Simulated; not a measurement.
## TePb (Fm-3m): the dielectric response by several routes

How strongly does TePb (Fm-3m) screen? Routes: perturbation theory, a sum over states and the RPA step of G0W0.

Calculated with an electronic-structure code; linear response on PBE, plane waves, PAW.

**1. Starting point**

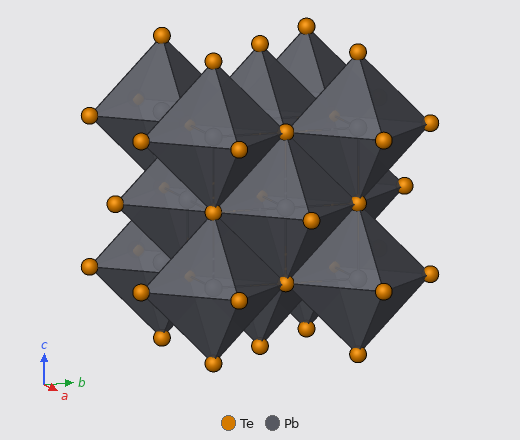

The starting structure, seen slightly off an axis (tellurium orange, lead dark grey). This picture shows the conventional cell, with its axes. Some periodic images of atoms are drawn too.

The cell and positions come from the Crystallography Open Database and are kept as given unless a step says otherwise. Spin-orbit coupling is left out unless a step names it. The default PAW set here is soft_2. Its files were made with PBE.

**2. Response to a homogeneous field**

ε∞ sets how strongly the crystal screens. Perturbation theory gives it with local fields and without a sum over empty bands.

This step: dielectric response by perturbation theory, PBE, plane waves, PAW.

File input.yaml:

```yaml
crystal:
  lattice:
    - [0.0, 3.231, 3.231]
    - [3.231, 0.0, 3.231]
    - [3.231, 3.231, 0.0]
  atoms:
    - { symbol: Te, position: [0.5, 0.5, 0.5] }
    - { symbol: Pb, position: [0.0, 0.0, 0.0] }
kpoints:
  mp_grid: { grid: [6, 6, 6] }
hamiltonian:
  xc: pbe
scf:
  occupations: { method: fixed }
dielectric: {}
```

The run is started by

```sh
dft run input.yaml --threads 3 --pin off --max-ram 92160MiB --backend cuda --events-out ev --progress --plain --runs-dir out --devices 1 --max-vram 13GiB  # rebuilt from the run's record
```

Numbers of over 12 decimals in the logs are rounded to 6 here.

What it wrote:

```text
GPUs: using 1 of 1 available (devices: 1).
Engine: dft, x86_64-unknown-linux-gnu
Pseudopotentials: kind: paw
Pseudopotential: Te, paw, valence charge 16, recommended cutoff 420 eV (normal), Te.paw
Pseudopotential: Pb, paw, valence charge 14, recommended cutoff 420 eV (normal), Pb.paw
Functional definition: PBE
  parameter kappa = 0.804
  parameter beta = 0.066725
  exchange = pbe_x(kappa = kappa, mu = beta*pi^2/3)
  correlation = pbe_c(beta = beta)
device memory: the entry about to start is reckoned to put 0.8 GiB on a device that reports 12.0 GiB free
GPU FFT provider: cuFFT
GPU libraries: cuBLAS 13.8.2, cuFFT 12.4.0, cuSOLVER 12.3.4
Crystal: 2 atoms, lattice volume = 67.459 Å³
Basis set: ecut = 420 eV, 1363 PW (Γ), exchange–correlation on 64×64×64 points (8 copies of the dense FFT grid, shifted against one another)
Bands: 19, of which v1, the nominal top of the filled ones, is band 15 counted from 1 (14 counted from 0)
Symmetry: 48 space group operations
k-points: 30 of 216 (irreducible under 8 space group operations, time reversal used)
Non-local potential: Te, projectors of the file, l = 0: 2, l = 1: 2, l = 2: 2, l = 3: 2
Non-local potential: Pb, projectors of the file, l = 0: 2, l = 1: 2, l = 2: 2, l = 3: 2
PAW form: soft (Blöchl's): semilocal exchange-correlation on the pseudo side does not see the compensation charge
PAW one-centre angular grid: Te, 590 points (default); XC on 64 Gauss nodes
PAW one-centre angular grid: Pb, 590 points (default); XC on 64 Gauss nodes
Initial density: superposition of atomic densities (neutral atoms: chi_scale 0, normalization atom), corrected by the library's trained network
Initial wavefunctions: pseudopotential atomic-orbital guess
GPU buffer pool allocated for 32768 grid points (all kernels)
GPU transforms: local potential and band sums: pruned to the plane-wave sphere, on 32×32×32
Functional: x = pbe(κ = 0.804, μ = 0.219515), c = pbe(β = 0.066725)
SCF iter   1: F=—  HF=-18887.166479 eV  |F-HF|=—  |Δ(HF+E_count)|=         —  Δρ=4.56e-4  dr2=1.08e-4  ethr=1.77e-3  ⟨swp⟩=4.5  Hψ=2419  notcnv=0  defer=50
preconditioner: auto → none  [insulator: Δε(μ)=0.728 eV  Ē_g=14.736 eV  n_scr=14 (ndim 8)  ℏωp=20.2 eV  f_vac=0.014  ε∞_Penn≈2.9]
SCF iter   2: F=—  HF=-18887.164983 eV  |F-HF|=—  |Δ(HF+E_count)|=   1.50e-3  Δρ=3.49e-4  dr2=5.21e-5  ethr=3.60e-7  ⟨swp⟩=3.0  Hψ=1612  notcnv=0  defer=54
SCF iter   3: F=—  HF=-18887.165029 eV  |F-HF|=—  |Δ(HF+E_count)|=   4.67e-5  Δρ=1.47e-4  dr2=6.95e-6  ethr=1.74e-7  ⟨swp⟩=2.0  Hψ=882  notcnv=0  defer=46
SCF iter   4: F=—  HF=-18887.165014 eV  |F-HF|=—  |Δ(HF+E_count)|=   1.47e-5  Δρ=3.13e-5  dr2=5.90e-7  ethr=2.32e-8  ⟨swp⟩=2.0  Hψ=875  notcnv=0  defer=46
SCF iter   5: F=—  HF=-18887.165166 eV  |F-HF|=—  |Δ(HF+E_count)|=   1.52e-4  Δρ=1.27e-5  dr2=8.75e-8  ethr=1.97e-9  ⟨swp⟩=2.0  Hψ=870  notcnv=0  defer=14
SCF iter   6: F=—  HF=-18887.165166 eV  |F-HF|=—  |Δ(HF+E_count)|=   4.61e-8  Δρ=4.07e-6  dr2=8.56e-9  ethr=2.92e-10  ⟨swp⟩=2.0  Hψ=1020  notcnv=0  defer=14
SCF iter   7: F=—  HF=-18887.165166 eV  |F-HF|=—  |Δ(HF+E_count)|=   3.41e-9  Δρ=1.16e-6  dr2=6.16e-10  ethr=2.85e-11  ⟨swp⟩=2.0  Hψ=851  notcnv=0  defer=14
SCF iter   8: F=-18887.165166 eV  HF=-18887.165166 eV  |F-HF|=0.00e0  |Δ(HF+E_count)|=  3.67e-10  Δρ=5.38e-8  dr2=1.61e-12  ethr=1.00e-12  ⟨swp⟩=5.5  Hψ=2559  notcnv=0
SCF 1 converged in 8 iterations: F = -18887.165166 eV  dr2 = 1.61e-12
  greatest PAW one-centre occupation: 0.998 electrons in one spin orbital (limit 2), on the Te atom at site 0 (counted from 0), in its partial waves of l = 2
the response reads at least the filled bands of the reference SCF and the lowest empty band at each k-point, and that SCF's band table does not vouch for those bands. The notice of the band table in this run's record says why
device memory: the entry about to start is reckoned to put 0.3 GiB on a device that reports 11.9 GiB free
NSCF: frozen V_eff on 1 k-points
device memory: the entry about to start is reckoned to put 0.3 GiB on a device that reports 11.9 GiB free
NSCF: frozen V_eff on 1 k-points
device memory: the entry about to start is reckoned to put 0.3 GiB on a device that reports 11.9 GiB free
NSCF: frozen V_eff on 1 k-points
device memory: the entry about to start is reckoned to put 0.3 GiB on a device that reports 11.9 GiB free
NSCF: frozen V_eff on 1 k-points
device memory: the entry about to start is reckoned to put 0.3 GiB on a device that reports 11.9 GiB free
NSCF: frozen V_eff on 1 k-points
device memory: the entry about to start is reckoned to put 0.3 GiB on a device that reports 11.9 GiB free
NSCF: frozen V_eff on 1 k-points
device memory: the entry about to start is reckoned to put 0.3 GiB on a device that reports 11.9 GiB free
NSCF: frozen V_eff on 1 k-points
device memory: the entry about to start is reckoned to put 0.1 GiB on a device that reports 11.9 GiB free
device memory: the entry about to start is reckoned to put 0.8 GiB on a device that reports 11.9 GiB free
DFPT response loops at Γ: preconditioner auto → none (the input reference at scf.mixing.eps_inf says where Resta's filter doesn't serve); β = 0.50; Broyden in place of MSR1
── the response to a field inside a basis, on 10×10×10 k-points: an SCF that follows is theirs, and a resumed run solves both again ──
device memory: the entry about to start is reckoned to put 0.3 GiB on a device that reports 11.3 GiB free
GPU FFT provider: cuFFT
GPU libraries: cuBLAS 13.8.2, cuFFT 12.4.0, cuSOLVER 12.3.4
Bands: 16, of which v1, the nominal top of the filled ones, is band 15 counted from 1 (14 counted from 0)
k-points: 110 of 1000 (irreducible under 12 space group operations)
Initial density: handed on by an earlier stage of this run
Initial wavefunctions: pseudopotential atomic-orbital guess (no wavefunctions were taken with the density)
GPU buffer pool allocated for 32768 grid points (all kernels)
GPU transforms: band sums: pruned to the plane-wave sphere, on 32×32×32
Eigensolver: Dense (110 Hₖ)
SCF iter   1: F=—  HF=-18887.160309 eV  |F-HF|=—  |Δ(HF+E_count)|=         —  Δρ=9.36e-5  dr2=4.10e-6  ethr=1.00e-1
preconditioner: auto → none  [insulator: Δε(μ)=0.875 eV  Ē_g=13.000 eV  n_scr=14 (ndim 8)  ℏωp=20.2 eV  f_vac=0.014  ε∞_Penn≈3.4]
SCF iter   2: F=—  HF=-18887.160309 eV  |F-HF|=—  |Δ(HF+E_count)|=   4.43e-7  Δρ=4.74e-5  dr2=1.03e-6  ethr=1.37e-8
SCF iter   3: F=—  HF=-18887.160310 eV  |F-HF|=—  |Δ(HF+E_count)|=   4.73e-7  Δρ=1.97e-5  dr2=1.80e-7  ethr=3.42e-9
SCF iter   4: F=-18887.160310 eV  HF=-18887.160310 eV  |F-HF|=2.94e-9  |Δ(HF+E_count)|=   1.06e-7  Δρ=2.90e-6  dr2=2.71e-9  ethr=6.01e-10
SCF 1 converged in 4 iterations: F = -18887.160310 eV  dr2 = 2.71e-9
device memory: the entry about to start is reckoned to put 0.1 GiB (of the 0.1 GiB reckoned in all, the device holds 0.1 GiB already) on a device that reports 11.5 GiB free
device memory: the entry about to start is reckoned to put 1.8 GiB on a device that reports 11.4 GiB free
DFPT response loops at Γ: mixed as the last ones told, above
SCF converged after 8 iterations
Free energy (F): -18887.165166 eV
Harris-Foulkes:  -18887.165166 eV  (|F-HF|=0.00e0)
Internal energy: -18887.165166 eV  (E = F + TS)
E sigma→0 (E₀):  -18887.165166 eV
Fermi energy:    8.705623 eV
--- Per-component energies (eV) ---
  E_band       = -316.489371
  E_kinetic    = 468.380425
  E_local      = -2385.414442  (includes V_loc(G=0)·N_el)
  E_nonlocal   = 39.814713
  E_hartree    = 1255.091039
  E_xc         = -345.575764
  E_vxc        = -237.128646  (∫ρ·V_xc dr)
  E_paw        = -15066.541826  (= ΣΔE_a)
  E_vpaw       = -712.323264  (= ΣTr[D̂ρ^β])
  E_aug_tail   = -0.000145  (compensation charges beyond the density's cutoff)
  E_ewald      = -2852.919164
  E_smearing   = -0.000000  (= −TS)
  E_closure    = 0.000000  (closes the sum)
  Σ components = -18887.165166   (vs F -18887.165166, Δ=0.00e0)
--- Band table (eV; the first three rows and the last of 30) ---
  k-point 0: bands = [... 11 lower, 3.1124, 7.3512, 7.3512, 7.3512, 12.7789, 12.7789, 12.7789, 14.5196]
  k-point 1: bands = [... 11 lower, 2.3821, 7.4228, 7.4228, 7.7439, 11.6014, 11.8434, 11.8434, 14.3704]
  k-point 2: bands = [... 11 lower, 0.9849, 7.6362, 7.6362, 8.3239, 10.1636, 10.5541, 10.5541, 15.3162]
  k-point 29: bands = [... 11 lower, 0.8886, 4.5360, 5.3554, 7.4440, 11.5006, 13.0305, 14.6908, 14.7423]
--- Dielectric response (ions clamped): 3 representative field directions + reference, inside a basis on a mesh of 1000 k-points (Σ response iterations 15) ---
  ε∞ (high-frequency dielectric tensor):
       28.515369     0.000000    -0.000000
        0.000000    28.515369     0.000000
       -0.000000     0.000000    28.515369
  Born effective charges Z* (e; rows j = field, columns β = displacement):
    site 0:
        -5.82664   -0.00000   -0.00000
         0.00000   -5.82664   -0.00000
         0.00000    0.00000   -5.82664
    site 1:
         5.82664    0.00000    0.00000
        -0.00000    5.82664    0.00000
        -0.00000    0.00000    5.82664
  Z* charge neutrality: 8.994e-3 e pre-enforcement
  solved inside a basis spanned on kpoints, on 10×10×10 k-points, its susceptibility summed on 14×14×14: ε∞ is read to err by 1.5e-1, Z* by 5.8e-2 e (field_mesh: kpoints solves on kpoints); Z* is corrected for what the basis lacks
```

Wall time 34 s (1 × NVIDIA H100 80GB HBM3 (shared by 6 runs) with 3 threads of AMD EPYC 7R13 (Zen 3), shared host); peak memory 1.7 GiB.

Numbers from this step:

```
stated error of ε∞ : 0.15
```

One over ε∞ averages 0.04, well under the quarter of exact exchange in PBE0, which by this rule of thumb may open the gap too far.

High-frequency dielectric tensor:

```
28.52  0.00  0.00
 0.00 28.52  0.00
 0.00  0.00 28.52
```

Born effective charge (e), principal values of the symmetric part by kind of site:

| atom | atoms with these values | low | middle | high | mean |
| --- | --- | --- | --- | --- | --- |
| Te1 | 1 | -5.83 | -5.83 | -5.83 | -5.83 |
| Pb2 | 1 | 5.83 | 5.83 | 5.83 | 5.83 |

In full for Te1:

```
-5.83  0.00  0.00
 0.00 -5.83  0.00
 0.00  0.00 -5.83
```

**3. Independent-particle spectrum**

The independent-particle spectrum shows where the oscillator strength lies, before excitons and local fields.

This step: independent-particle optics on PBE, plane waves, PAW.

Edit input.yaml of step 2 so:

```diff
@@ -14,2 +14,4 @@
   occupations: { method: fixed }
-dielectric: {}
+  n_extra_bands: 46
+output:
+  optics: { e_range: [0, 25], de: 0.1, sigma: 0.2 }
```

What it wrote:

```text
[...]
GPUs: using 1 of 1 available (devices: 1).
[...]
GPU FFT provider: cuFFT
GPU libraries: cuBLAS 13.8.2, cuFFT 12.4.0, cuSOLVER 12.3.4
Crystal: 2 atoms, lattice volume = 67.459 Å³
Basis set: ecut = 420 eV, 1363 PW (Γ)
Bands: 61, of which v1, the nominal top of the filled ones, is band 15 counted from 1 (14 counted from 0)
[... 1 set-up line as in the run before ...]
[...]
k-points: 16 of 216
[...]
GPU buffer pool allocated for 32768 grid points (all kernels)
[...]
SCF iter   1: F=—  HF=-18887.165374 eV  |F-HF|=—  |Δ(HF+E_count)|=         —  Δρ=4.58e-4  dr2=7.40e-5  ethr=1.77e-3  ⟨swp⟩=4.4  Hψ=3334  notcnv=0  defer=694
[...]
SCF iter  10: F=-18887.165171 eV  HF=-18887.165171 eV  |F-HF|=0.00e0  |Δ(HF+E_count)|=    0.00e0  Δρ=6.99e-9  dr2=2.67e-14  ethr=1.00e-12  ⟨swp⟩=17.8  Hψ=9289  notcnv=0
SCF 1 converged in 10 iterations: F = -18887.165171 eV  dr2 = 2.67e-14
[...]
Optics k sum: 0 of 16 k-points
Optics k sum: 1 of 16 k-points
[...]
Optics k sum: 16 of 16 k-points
[...]
SCF converged after 10 iterations
Free energy (F): -18887.165171 eV
[...]
Internal energy: -18887.165171 eV  (E = F + TS)
E sigma→0 (E₀):  -18887.165171 eV
Fermi energy:    8.705625 eV
[...]
--- Band table (eV; the first three rows and the last of 16) ---
  k-point 0: bands = [... 11 lower, 3.1125, 7.3512, 7.3512, 7.3512, 12.7789, 12.7789, 12.7789, 14.5196, ... 42 higher]
  k-point 1: bands = [... 11 lower, 2.3821, 7.4228, 7.4228, 7.7439, 11.6014, 11.8434, 11.8434, 14.3704, ... 42 higher]
  k-point 2: bands = [... 11 lower, 0.9849, 7.6362, 7.6362, 8.3239, 10.1636, 10.5541, 10.5541, 15.3162, ... 42 higher]
  k-point 15: bands = [... 11 lower, 0.8886, 4.5360, 5.3554, 7.4440, 11.5006, 13.0305, 14.6908, 14.7423, ... 42 higher]
```

The job ended after 23 s (1 × NVIDIA H100 80GB HBM3 (shared by 6 runs) with 3 threads; peak memory 1.2 GiB).

This step gave:

- ε∞ without local fields (xx, yy, zz): 29.42, 29.42, 29.42
- electrons in the f-sum (xx, yy, zz): 29.22, 29.22, 29.22
- bands in the explicit sum (the static value is completed to all bands): 61

The sum gives ε∞ = 29.42 without local fields.

The ε₂, xx=yy=zz has structure finer than the step of the table below, so its rows give means over 1 eV, whole bins alone (the curve runs from 0 to 25 eV). Peaks (eV: height): 1.9: 87.4.

Independent particles, no local fields, Gaussian width 0.2 eV. Table of ε₂, xx=yy=zz by photon energy; means over each step:

| photon energy (eV) | ε₂, xx=yy=zz |
| --- | --- |
| 1 | 6.05 |
| 2 | 60.4 |
| 3 | 14.1 |
| 4 | 3.69 |
| 5 | 2.08 |
| 6 | 4.08 |
| 7 | 4.68 |
| 8 | 2.25 |
| 9 | 1.72 |
| 10 | 1.56 |
| 11 | 0.951 |
| 12 | 0.697 |
| 13 | 0.546 |
| 14 | 0.390 |
| 15 | 0.336 |
| 16 | 0.260 |
| 17 | 0.188 |
| 18 | 0.423 |
| 19 | 0.454 |
| 20 | 0.381 |
| 21 | 0.362 |
| 22 | 0.276 |
| 23 | 0.191 |
| 24 | 0.154 |

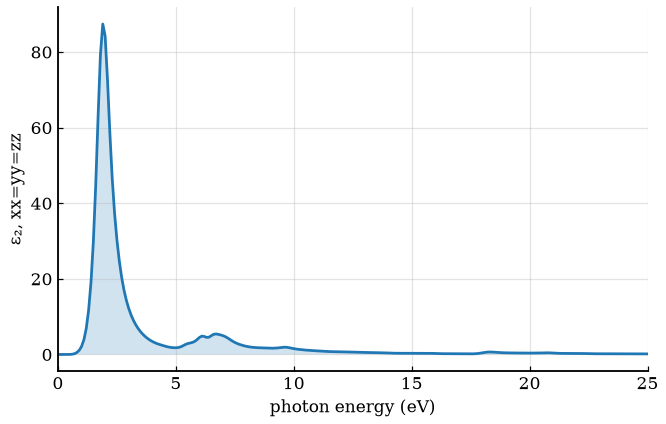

ε₂, xx=yy=zz, plotted against photon energy.

Independent particles, no local fields, Gaussian width 0.2 eV. Loss function, xx=yy=zz against photon energy; read off at these points:

| photon energy (eV) | loss function, xx=yy=zz |
| --- | --- |
| 0.0 | 0 |
| 1.0 | 0.00122 |
| 2.0 | 0.0119 |
| 3.0 | 0.0260 |
| 4.0 | 0.0537 |
| 5.0 | 0.270 |
| 5.2 | 0.425 |
| 6.0 | 0.218 |
| 7.0 | 0.170 |
| 8.0 | 0.236 |
| 9.0 | 0.420 |
| 10.0 | 0.391 |
| 11.0 | 0.580 |
| 12.0 | 0.971 |
| 13.0 | 1.50 |
| 14.0 | 2.50 |
| 14.3 | 3.01 |
| 15.0 | 2.29 |
| 16.0 | 1.82 |
| 17.0 | 0.688 |
| 18.0 | 0.421 |
| 18.7 | 0.971 |
| 19.0 | 0.919 |
| 20.0 | 0.739 |
| 21.0 | 0.954 |
| 22.0 | 0.665 |
| 23.0 | 0.400 |
| 24.0 | 0.271 |
| 25.0 | 0.218 |

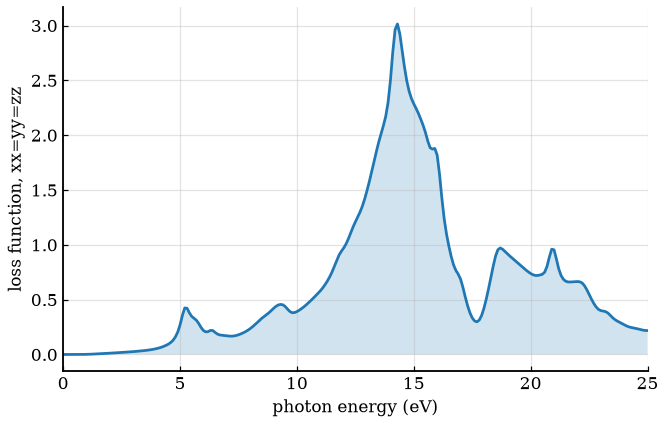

Loss function, xx=yy=zz, plotted against photon energy.

**4. RPA screening from the G0W0 run**

G0W0 replaces the xc potential by the self-energy, built once from these orbitals. Only a window of levels is corrected, while the sums run over the empty bands that the input names.

This step: G0W0 on PBE, plane waves, PAW.

input.yaml, the sections that differ from step 3:

```yaml
kpoints:
  mp_grid: { grid: [4, 4, 4] }
scf:
  occupations: { method: fixed }
gw:
  n_empty_bands: 433
  ecut_chi: 200.0
  qp_bands: [v2, c2]
  qp_kpoints: band_edges
  screening: { model: contour_deformation }
# crystal, hamiltonian: as in step 3
# output: removed
```

What it wrote:

```text
GPUs: using 1 of 1 available (devices: 1).
[...]
GPU FFT provider: cuFFT
GPU libraries: cuBLAS 13.8.2, cuFFT 12.4.0, cuSOLVER 12.3.4
Crystal: 2 atoms, lattice volume = 67.459 Å³
Basis set: ecut = 420 eV, 1363 PW (Γ)
Bands: 19, of which v1, the nominal top of the filled ones, is band 15 counted from 1 (14 counted from 0)
[... 1 set-up line as in the run before ...]
[...]
k-points: 8 of 64
[...]
5    16     10.3778    -9.5562    -3.5614   -12.9047  0.7592    10.1660    10.1650  root
     5    17     10.4826    -9.2081    -3.4989   -12.5130  0.7569    10.2894    10.2886  root
     7    14      4.9120   -14.5507     2.7478   -11.3363  0.6728     4.4332     4.4454  root
     7    15      8.3396   -15.7510     0.8607   -14.3615  0.7472     7.8029     7.8108  root
     7    16     10.3712    -8.7103    -3.6852   -12.2213  0.7609    10.1976    10.1970  root
     7    17     13.9228    -7.2188    -4.7466   -11.7456  0.7321    13.7039    13.7029  root
[key lines of the parts left out:]
SCF converged after 6 iterations
Free energy (F): -18887.156852 eV
Fermi energy:    8.702420 eV
```

The job ended after 7 s (1 × NVIDIA H100 80GB HBM3 (shared by 6 runs) with 3 threads; peak memory 1.4 GiB; 11 s of CPU time).

This step gave:

```yaml
bands_summed: 448
rpa_eps_infinity_on_this_mesh_eigenvalues: 39.06, 39.06, 39.06
plane_waves_in_the_screening_matrix: 411
g0w0_gap_on_the_mesh: 1.019 eV
k_of_the_valence_top: 0, 0, -0.5
k_of_the_conduction_bottom: 0, 0, -0.5
starting_gap_on_the_mesh: 0.7297 eV
least_direct_g0w0_gap_on_the_computed_points: 1.019 eV
```

The gap on the mesh goes from 0.73 eV to 1.02 eV, a correction of +0.29 eV. Between the two edge states, bare exchange in place of the xc potential would open the gap by 4.15 eV, and correlation takes back 3.86 eV.

Mean over the mesh in bins of 0.25 1/Å. The static inverse dielectric function, diagonal by length of q+G:

| length of q+G (Å⁻¹) | static inverse dielectric function, diagonal |
| --- | --- |
| 0.45 | 0.126 |
| 1.06 | 0.334 |
| 1.50 | 0.480 |
| 2.05 | 0.638 |
| 2.51 | 0.731 |
| 3.01 | 0.810 |
| 3.49 | 0.874 |
| 4.24 | 0.930 |
| 4.75 | 0.952 |
| 5.25 | 0.966 |
| 5.75 | 0.976 |
| 6.24 | 0.983 |
| 6.74 | 0.988 |
| 7.19 | 0.991 |

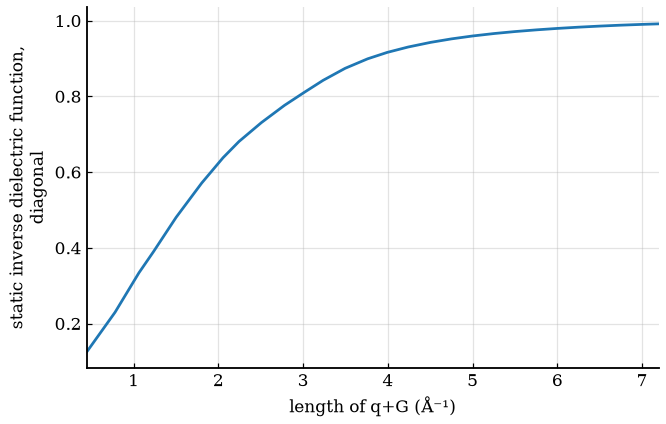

Static inverse dielectric function, diagonal, plotted against length of q+G.

**5. The values together**

Times are wall times on 1 × NVIDIA H100 80GB HBM3 (shared by 6 runs) with 3 threads of AMD EPYC 7R13 (Zen 3), shared host, good to a factor of about two.

| method | mesh | ε∞, low | middle | high | mean | time |
| --- | --- | --- | --- | --- | --- | --- |
| perturbation theory (local fields and xc kernel) | 6×6×6 (response on 1000 points) | 28.52 | 28.52 | 28.52 | 28.52 | 34 s |
| sum over states (no local fields) | 6×6×6 | 29.42 | 29.42 | 29.42 | 29.42 | 23 s |
| RPA with local fields, on the GW mesh | 4×4×4 | 39.06 | 39.06 | 39.06 | 39.06 | 7 s |

**6. What came out**

* perturbation theory (local fields and xc kernel): 28.52, 28.52, 28.52
* sum over states (no local fields): 29.42, 29.42, 29.42
* RPA with local fields, on the GW mesh: 39.06, 39.06, 39.06

**Reading.** Mean Born effective charge: Te1 -5.83, Pb2 5.83 e. The ε₂, xx=yy=zz has its highest peak at 1.9 eV. Distinct peaks of the loss function, xx=yy=zz stand at 14.3 and 18.7 eV; the one at 14.3 eV is strongest. The sum without local fields gives 29.42 in the mean against 28.52 by perturbation theory; local fields lower ε∞ and the xc kernel gives part of it back, though the sum also carries the error of its own mesh. The RPA values on the 4×4×4 mesh average 1.37 times those of perturbation theory (means 39.06 and 28.52). Without the xc kernel RPA should lie a little lower; it lies higher here. Perturbation theory sums its response on a denser mesh of its own, so the coarser sum of the GW run is the likely cause. Ions are clamped, so the lattice part of the static constant is not in these numbers.

[Paths, hosts, dates, memory and timing lines, banners, echoed tables and standing remarks are left out of the program output.]

[Logs are printed without paths, hosts, clocks, repeated set-up lines and the standing remarks that a program may print on its own settings, such as how far it seeks lower states.]

[Runs of the session that timed out or met a known fault of the program may be left out.]

[Cells called generated may have been cut or substituted from an entry of the Crystallography Open Database or the Materials Project.]

[Hosts, paths, dates, database ids (printed as entryN), source tags and the programs' standing remarks are cut or masked in the printed files.]
